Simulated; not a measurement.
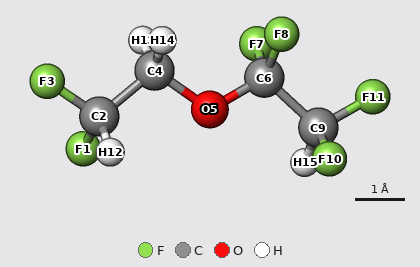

The structure as given in the input (ball-and-stick view, seen at a tilt; atoms are numbered from 1 in the order of the input). Bond lengths as drawn: C–C 1.51 to 1.53 Å, C–F 1.34 to 1.35 Å, C–H 1.09 Å and C–O 1.35 to 1.42 Å.

## Run report: C4H4F6O, molecular dynamics

System: C4H4F6O, SMILES FC(F)COC(F)(F)C(F)F.
Method: RKS revPBE-d3bj/def2-SVP.

The geometry comes from this level: PBE0-D4/def2-TZVP. Figures and captions count atoms from 1; the log counts them from 0 in places.

Input:
```yaml
crystal:
  periodic: [false, false, false]
  atoms:
    - {symbol: F, position_ang: [-1.197185, -0.869140, -2.454297]}
    - {symbol: C, position_ang: [-0.580792, 0.319765, -2.271357]}
    - {symbol: F, position_ang: [0.049273, 0.643965, -3.425169]}
    - {symbol: C, position_ang: [0.456755, 0.211855, -1.183737]}
    - {symbol: O, position_ang: [-0.251224, 0.012700, 0.031779]}
    - {symbol: C, position_ang: [0.499650, -0.182845, 1.130842]}
    - {symbol: F, position_ang: [1.254502, -1.301152, 1.025134]}
    - {symbol: F, position_ang: [1.360414, 0.833324, 1.340939]}
    - {symbol: C, position_ang: [-0.441135, -0.343259, 2.332024]}
    - {symbol: F, position_ang: [-1.137714, 0.792676, 2.504724]}
    - {symbol: F, position_ang: [0.291388, -0.570515, 3.434003]}
    - {symbol: H, position_ang: [-1.346012, 1.073007, -2.059621]}
    - {symbol: H, position_ang: [1.116407, -0.632390, -1.399370]}
    - {symbol: H, position_ang: [1.035283, 1.137526, -1.146198]}
    - {symbol: H, position_ang: [-1.131511, -1.176216, 2.169605]}
basis:
  gaussian: {orbitals: def2-SVP}
hamiltonian: {xc: {name: revPBE}, dispersion: d3bj}
md: {timestep: 0.5 fs, n_steps: 20, ensemble: nvt_langevin, temperature: 500, initial_velocities: maxwell_boltzmann, friction: 0.01, seed: 800}
```

Command:
```bash
dft run in.yaml --threads 4 --pin off --events-out ev --progress --plain --max-ram 66560MiB --backend cuda --devices 0, --max-vram 37GiB
```

What the program printed:
```
Functional definition: revPBE
  name "revPBE"
  cite "Zhang & Yang, Phys. Rev. Lett. 80, 890 (1998) doi:10.1103/PhysRevLett.80.890"
  cite "Perdew, Burke & Ernzerhof, Phys. Rev. Lett. 77, 3865 (1996) doi:10.1103/PhysRevLett.77.3865"
  parameter kappa = 1.245
  parameter beta = 0.06672455060314922
  exchange = pbe_x(kappa = kappa, mu = beta*pi^2/3)
  correlation = pbe_c(beta = beta)
1895 factors; their error is unknown
mean field evaluation 1: about -22531.2512 eV, gradient 5.5e1 eV
mean field evaluation 2: about -22526.6628 eV, gradient 7.7e1 eV
mean field evaluation 4: about -22536.5540 eV, gradient 3.7e0 eV
mean field evaluation 8: about -22536.5764 eV, gradient 1.6e-1 eV
mean field evaluation 16: about -22536.4453 eV, gradient 2.1e-3 eV
mean field -22536.44533995 eV, -828.1990904918 hartree, gradient 4.9e-5 eV, S^2 0.000000; 0 other end points of the search recorded, 0 dependent functions left out
the calculation of the forces begins
reference -22536.44537376 eV, -828.1990917344 hartree; 45, 45 occupied and 129, 129 virtual orbitals, 1895 factors
md step     0: t =     0.00 fs  T =   466.7 K  F+E_penalty+E_count = -22537.20037660 eV  E_kin = 0.904820 eV  (30 SCF iters)
these checks for a lower state are left out or cut short: starts, cluster_reference, orbital_swaps, neighbouring_geometries, increment
1895 factors; their error is unknown
mean field -22536.45485545 eV, -828.1994401799 hartree, gradient 2.1e-5 eV, S^2 0.000000; 0 other end points of the search recorded, 0 dependent functions left out
[... from here on the field's lines of each further geometry are left out, up to the last ...]
md step     1: t =     0.50 fs  T =   490.0 K  F+E_penalty+E_count = -22537.20969867 eV  E_kin = 0.950118 eV  (31 SCF iters)
md step     2: t =     1.00 fs  T =   465.6 K  F+E_penalty+E_count = -22537.18902112 eV  E_kin = 0.902689 eV  (31 SCF iters)
md step     3: t =     1.50 fs  T =   464.5 K  F+E_penalty+E_count = -22537.14365071 eV  E_kin = 0.900624 eV  (31 SCF iters)
md step     4: t =     2.00 fs  T =   443.3 K  F+E_penalty+E_count = -22537.08168067 eV  E_kin = 0.859443 eV  (31 SCF iters)
md step     5: t =     2.50 fs  T =   399.0 K  F+E_penalty+E_count = -22537.01597299 eV  E_kin = 0.773631 eV  (32 SCF iters)
md step     6: t =     3.00 fs  T =   374.4 K  F+E_penalty+E_count = -22536.95731966 eV  E_kin = 0.726010 eV  (32 SCF iters)
md step     7: t =     3.50 fs  T =   349.3 K  F+E_penalty+E_count = -22536.91013232 eV  E_kin = 0.677307 eV  (32 SCF iters)
md step     8: t =     4.00 fs  T =   343.2 K  F+E_penalty+E_count = -22536.87573341 eV  E_kin = 0.665408 eV  (32 SCF iters)
md step     9: t =     4.50 fs  T =   315.1 K  F+E_penalty+E_count = -22536.85486059 eV  E_kin = 0.610852 eV  (31 SCF iters)
md step    10: t =     5.00 fs  T =   307.3 K  F+E_penalty+E_count = -22536.85120133 eV  E_kin = 0.595787 eV  (31 SCF iters)
md step    11: t =     5.50 fs  T =   318.0 K  F+E_penalty+E_count = -22536.86177969 eV  E_kin = 0.616586 eV  (32 SCF iters)
md step    12: t =     6.00 fs  T =   334.8 K  F+E_penalty+E_count = -22536.87727553 eV  E_kin = 0.649228 eV  (32 SCF iters)
md step    13: t =     6.50 fs  T =   342.7 K  F+E_penalty+E_count = -22536.88950645 eV  E_kin = 0.664494 eV  (32 SCF iters)
md step    14: t =     7.00 fs  T =   343.6 K  F+E_penalty+E_count = -22536.89171743 eV  E_kin = 0.666279 eV  (32 SCF iters)
md step    15: t =     7.50 fs  T =   352.7 K  F+E_penalty+E_count = -22536.88112142 eV  E_kin = 0.683844 eV  (32 SCF iters)
md step    16: t =     8.00 fs  T =   321.4 K  F+E_penalty+E_count = -22536.86115689 eV  E_kin = 0.623159 eV  (32 SCF iters)
md step    17: t =     8.50 fs  T =   320.6 K  F+E_penalty+E_count = -22536.84058532 eV  E_kin = 0.621524 eV  (32 SCF iters)
md step    18: t =     9.00 fs  T =   323.6 K  F+E_penalty+E_count = -22536.83065094 eV  E_kin = 0.627512 eV  (32 SCF iters)
md step    19: t =     9.50 fs  T =   341.2 K  F+E_penalty+E_count = -22536.84050634 eV  E_kin = 0.661541 eV  (32 SCF iters)
the calculation of the forces begins
reference -22536.11786607 eV, -828.1870560486 hartree; 45, 45 occupied and 129, 129 virtual orbitals, 1895 factors
1895 factors; their error is unknown
mean field evaluation 192: about -22536.2484 eV, gradient 1.5e-1 eV
mean field -22536.11783212 eV, -828.1870548010 hartree, gradient 2.6e-5 eV, S^2 0.000000; 1 other end points of the search recorded, 0 dependent functions left out
the calculation of the forces begins
reference -22536.11786607 eV, -828.1870560486 hartree; 45, 45 occupied and 129, 129 virtual orbitals, 1895 factors
md step    20: t =    10.00 fs  T =   356.0 K  F+E_penalty+E_count = -22536.87390696 eV  E_kin = 0.690335 eV  (32 SCF iters)
```

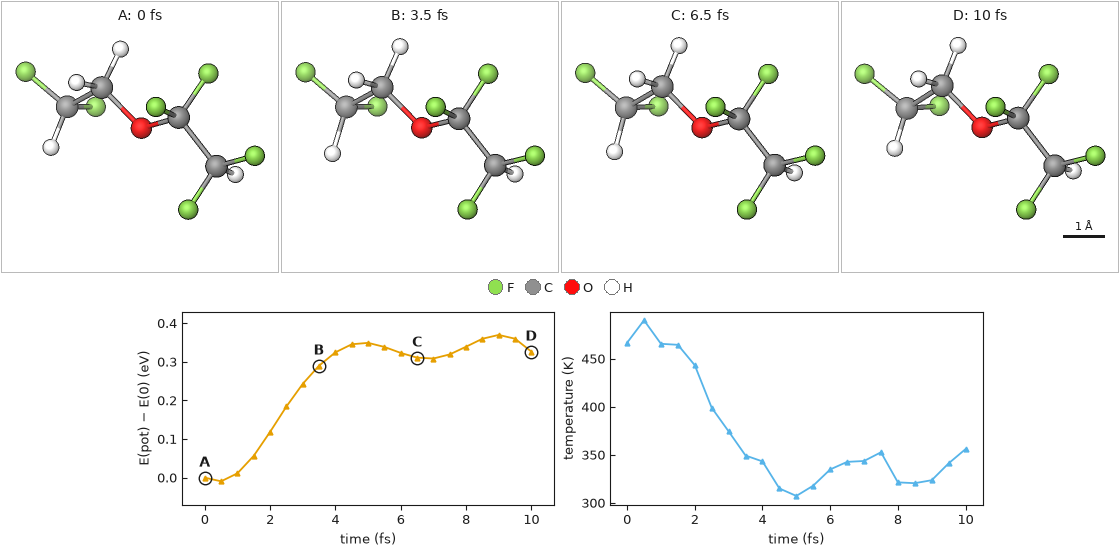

Frames of the molecular dynamics (ball-and-stick, seen at a tilt) above the curves, on which the letters mark them. The trajectory kept here has 21 frames over 10 fs. The temperature starts at 467 K, ranges from 307 to 490 K and averages 333 K over the second half. The potential energy ends 0.326 eV above its first value. After an unweighted best fit of the last frame on the first, the root-mean-square displacement is 0.07 Å.

```
Total energy: -22536.87394091 eV, -828.2148412865 hartree
Atom 0 at    -1.202429    -0.978720    -2.379168 Å, force     0.338803     1.880393     0.206715 eV/Å
Atom 1 at    -0.630154     0.350324    -2.216142 Å, force     2.015970    -4.159382    -1.428033 eV/Å
Atom 2 at    -0.057594     0.666689    -3.415617 Å, force    -0.317718     0.327850     0.115159 eV/Å
Atom 3 at     0.471077     0.190308    -1.188520 Å, force    -0.794828    -0.071488    -0.159251 eV/Å
Atom 4 at    -0.262351    -0.031511     0.031900 Å, force     0.332486     0.758407    -0.419768 eV/Å
Atom 5 at     0.496610    -0.154830     1.137152 Å, force     1.371498    -0.019730    -0.525832 eV/Å
Atom 6 at     1.234118    -1.312387     1.000477 Å, force     0.618380     0.177183     0.386336 eV/Å
Atom 7 at     1.389552     0.909061     1.363860 Å, force    -0.580792    -0.848195    -0.496881 eV/Å
Atom 8 at    -0.411883    -0.317551     2.307769 Å, force    -0.690955    -1.132835     0.939424 eV/Å
Atom 9 at    -1.141318     0.805058     2.479297 Å, force    -0.286595     0.191593     0.193636 eV/Å
Atom 10 at     0.314820    -0.587077     3.430793 Å, force    -0.018072     0.227234     0.074867 eV/Å
Atom 11 at    -1.390338     1.008171    -1.933973 Å, force    -1.882015     1.619674     0.482165 eV/Å
Atom 12 at     1.174963    -0.612486    -1.479564 Å, force    -0.305049    -0.404998     0.156703 eV/Å
Atom 13 at     1.072833     1.088535    -1.146716 Å, force     0.332484     0.970550     0.273685 eV/Å
Atom 14 at    -1.052153    -1.218924     2.089628 Å, force    -0.133596     0.483743     0.201076 eV/Å
Dipole moment:    -0.051361     0.152097    -0.131086 e Å
```

Trajectory as extended XYZ (Å, eV, eV/Å), 7 of the 21 frames kept, from step=0 to step=20:
```
15
Properties=species:S:1:pos:R:3:forces:R:3 step=0 time_fs=0.0 energy=-22537.20038 temperature=466.7
F    -1.1972   -0.8691   -2.4543   -0.4175  -0.7221  -0.0038
C    -0.5808    0.3198   -2.2714    0.1313  -0.0856  -0.0718
F     0.0493    0.6440   -3.4252    0.4236   0.2959  -0.7086
C     0.4568    0.2119   -1.1837   -0.2396   0.0750   0.0596
O    -0.2512    0.0127    0.0318   -0.7001   0.0557  -0.2444
C     0.4996   -0.1828    1.1308   -0.3449  -0.1053   0.2698
F     1.2545   -1.3012    1.0251    0.5774  -0.9012  -0.0971
F     1.3604    0.8333    1.3409    0.6477   0.8282   0.1690
C    -0.4411   -0.3433    2.3320    0.0749   0.0160  -0.1130
F    -1.1377    0.7927    2.5047   -0.5376   0.7555   0.0556
F     0.2914   -0.5705    3.4340    0.5133  -0.2381   0.7386
H    -1.3460    1.0730   -2.0596   -0.4349   0.4938   0.2203
H     1.1164   -0.6324   -1.3994    0.3654  -0.4054  -0.1328
H     1.0353    1.1375   -1.1462    0.3529   0.4628   0.0114
H    -1.1315   -1.1762    2.1696   -0.4119  -0.5252  -0.1526
15
Properties=species:S:1:pos:R:3:forces:R:3 step=3 time_fs=1.5 energy=-22537.14365 temperature=464.5
F    -1.1962   -0.8880   -2.4434   -0.0561   0.0729   0.0506
C    -0.5774    0.3332   -2.2655   -1.7577   0.0782   0.2283
F     0.0379    0.6457   -3.4226    0.2787   0.4193  -0.5880
C     0.4525    0.2080   -1.1834    0.7428   0.4178   0.1342
O    -0.2509    0.0054    0.0319   -0.8076   0.1878  -0.2572
C     0.4875   -0.1808    1.1386    0.8303   0.1471  -0.5460
F     1.2498   -1.3000    1.0177    0.5018  -0.7501   0.0702
F     1.3655    0.8450    1.3434    0.2538   0.4163   0.1078
C    -0.4254   -0.3370    2.3209   -0.6075  -0.0325   0.6552
F    -1.1361    0.7928    2.5004   -0.4438   0.7586   0.0220
F     0.2929   -0.5741    3.4293    0.6597  -0.1574   0.7411
H    -1.4209    1.0980   -2.0083    1.1323  -0.7453  -0.3524
H     1.1457   -0.6279   -1.4064   -0.0969  -0.1333  -0.0423
H     1.0617    1.1393   -1.1489   -0.1060  -0.0107   0.0696
H    -1.1149   -1.1668    2.1747   -0.5237  -0.6687  -0.2931
15
Properties=species:S:1:pos:R:3:forces:R:3 step=7 time_fs=3.5 energy=-22536.91013 temperature=349.3
F    -1.1987   -0.9125   -2.4270    0.2351   0.8917   0.0691
C    -0.5806    0.3505   -2.2586   -2.6556  -0.6105   0.5541
F     0.0198    0.6490   -3.4197    0.1161   0.5405  -0.4944
C     0.4505    0.2017   -1.1829    1.4992   0.5918   0.0226
O    -0.2514   -0.0048    0.0331   -0.8277   0.3970  -0.3251
C     0.4736   -0.1776    1.1478    2.2557   0.4106  -1.5820
F     1.2444   -1.2994    1.0096    0.4058  -0.5141   0.2852
F     1.3734    0.8629    1.3485   -0.2321  -0.1048   0.0126
C    -0.4097   -0.3274    2.3091   -1.6684  -0.6020   1.5764
F    -1.1359    0.7937    2.4930   -0.3533   0.7539   0.0258
F     0.2957   -0.5795    3.4248    0.7183  -0.0251   0.6666
H    -1.4780    1.1070   -1.9501    1.8823  -1.1888  -0.7864
H     1.1722   -0.6326   -1.4223   -0.6047   0.2120   0.1026
H     1.0850    1.1390   -1.1621   -0.4620  -0.3806   0.2068
H    -1.1026   -1.1702    2.1711   -0.3088  -0.3715  -0.3339
15
Properties=species:S:1:pos:R:3:forces:R:3 step=10 time_fs=5.0 energy=-22536.85120 temperature=307.3
F    -1.2010   -0.9301   -2.4146    0.3480   1.2993   0.0887
C    -0.5871    0.3602   -2.2504   -2.3624  -1.4014   0.4905
F     0.0043    0.6528   -3.4176    0.0147   0.5795  -0.4038
C     0.4527    0.1965   -1.1824    1.4679   0.6700  -0.0449
O    -0.2530   -0.0124    0.0338   -0.7134   0.5140  -0.3531
C     0.4694   -0.1744    1.1513    2.8439   0.4924  -2.0370
F     1.2419   -1.3007    1.0052    0.3708  -0.3273   0.3991
F     1.3786    0.8760    1.3518   -0.4712  -0.4005  -0.0724
C    -0.4030   -0.3213    2.3030   -2.1666  -1.0207   2.0349
F    -1.1377    0.7960    2.4882   -0.2686   0.6531   0.0440
F     0.2999   -0.5840    3.4232    0.6201   0.0804   0.5220
H    -1.4761    1.0874   -1.9272    1.6475  -0.9310  -0.8069
H     1.1861   -0.6261   -1.4310   -0.7210   0.1442   0.1320
H     1.0947    1.1282   -1.1650   -0.5026  -0.3060   0.2798
H    -1.0952   -1.1793    2.1585   -0.1071  -0.0459  -0.2730
15
Properties=species:S:1:pos:R:3:forces:R:3 step=13 time_fs=6.5 energy=-22536.88951 temperature=342.7
F    -1.2030   -0.9466   -2.4032    0.3922   1.5583   0.1193
C    -0.5999    0.3655   -2.2400   -1.0878  -2.5248   0.0394
F    -0.0120    0.6569   -3.4159   -0.1368   0.5800  -0.2482
C     0.4593    0.1936   -1.1846    0.7681   0.5547  -0.0501
O    -0.2551   -0.0193    0.0347   -0.4374   0.6009  -0.4394
C     0.4724   -0.1694    1.1514    2.8617   0.4214  -2.0508
F     1.2402   -1.3037    1.0030    0.3881  -0.1421   0.4558
F     1.3818    0.8872    1.3546   -0.5621  -0.5798  -0.1681
C    -0.4009   -0.3170    2.3002   -2.2024  -1.3076   2.1223
F    -1.1393    0.7993    2.4845   -0.2183   0.4997   0.0701
F     0.3045   -0.5870    3.4237    0.4560   0.1697   0.3631
H    -1.4496    1.0462   -1.9221    0.6580  -0.1056  -0.5085
H     1.1917   -0.6136   -1.4464   -0.6287  -0.1102   0.1307
H     1.0914    1.1118   -1.1643   -0.2643   0.1205   0.3262
H    -1.0838   -1.1936    2.1408    0.0135   0.2648  -0.1615
15
Properties=species:S:1:pos:R:3:forces:R:3 step=17 time_fs=8.5 energy=-22536.84059 temperature=320.6
F    -1.2034   -0.9658   -2.3890    0.3760   1.7588   0.1744
C    -0.6185    0.3616   -2.2252    1.5471  -4.2666  -1.1000
F    -0.0366    0.6618   -3.4157   -0.2938   0.4866  -0.0054
C     0.4678    0.1914   -1.1885   -0.3654   0.2098  -0.0373
O    -0.2592   -0.0273    0.0337    0.0138   0.7069  -0.4942
C     0.4834   -0.1619    1.1452    2.2138   0.2314  -1.3713
F     1.2362   -1.3083    1.0005    0.5059   0.0478   0.4496
F     1.3868    0.9009    1.3593   -0.6184  -0.7765  -0.3453
C    -0.4054   -0.3156    2.3023   -1.6290  -1.5203   1.5720
F    -1.1399    0.8027    2.4815   -0.2535   0.3182   0.1288
F     0.3104   -0.5872    3.4273    0.1732   0.2133   0.1603
H    -1.4007    0.9988   -1.9321   -1.5884   1.5799   0.3214
H     1.1857   -0.6033   -1.4682   -0.3742  -0.4537   0.1100
H     1.0807    1.0916   -1.1578    0.1700   0.8007   0.3347
H    -1.0699   -1.2177    2.1071    0.1231   0.6639   0.1023
15
Properties=species:S:1:pos:R:3:forces:R:3 step=20 time_fs=10.0 energy=-22536.87391 temperature=356.0
F    -1.2024   -0.9787   -2.3792    0.3388   1.8804   0.2067
C    -0.6302    0.3503   -2.2161    2.0160  -4.1594  -1.4280
F    -0.0576    0.6667   -3.4156   -0.3177   0.3278   0.1152
C     0.4711    0.1903   -1.1885   -0.7948  -0.0715  -0.1593
O    -0.2624   -0.0315    0.0319    0.3325   0.7584  -0.4198
C     0.4966   -0.1548    1.1372    1.3715  -0.0197  -0.5258
F     1.2341   -1.3124    1.0005    0.6184   0.1772   0.3863
F     1.3896    0.9091    1.3639   -0.5808  -0.8482  -0.4969
C    -0.4119   -0.3176    2.3078   -0.6910  -1.1328   0.9394
F    -1.1413    0.8051    2.4793   -0.2866   0.1916   0.1936
F     0.3148   -0.5871    3.4308   -0.0181   0.2272   0.0749
H    -1.3903    1.0082   -1.9340   -1.8820   1.6197   0.4822
H     1.1750   -0.6125   -1.4796   -0.3050  -0.4050   0.1567
H     1.0728    1.0885   -1.1467    0.3325   0.9706   0.2737
H    -1.0522   -1.2189    2.0896   -0.1336   0.4837   0.2011
```

Summary:

| quantity | value |
| --- | --- |
| outcome | finished |
| mean temperature over the second half | 333 K |
| trajectory | 20 steps, 10 fs |
| ensemble | nvt_langevin |
| temperature in the input | 500 K |
| time step | 0.5 fs |
| potential energy (last step) | −22536.8739 eV |
| mean-field energy (last step) | −22536.1179 eV |
| dispersion energy (last step) | −0.7561 eV |
| SCF solution under orbital rotations (last step) | stable |
| largest force (length of the vector) (last step) | 4.838 eV/Å |
| dipole moment (last step) | 1.00 D |
| hardware | 4 CPU threads, shared host |
| wall time | 60 s (CPU time 68 s) |
| peak memory | 0.82 GiB |

Remarks:

So short a trajectory is not equilibrated. The logged temperature at the start can lie below the typed one, since it is counted over all degrees of freedom. The temperature stays far from the 500 K of the thermostat over the second half: the run isn't equilibrated.

Hardware: one NVIDIA H100 GPU, with 4 threads of AMD EPYC 7R13. The machine and GPU were shared, and the program was a development build.
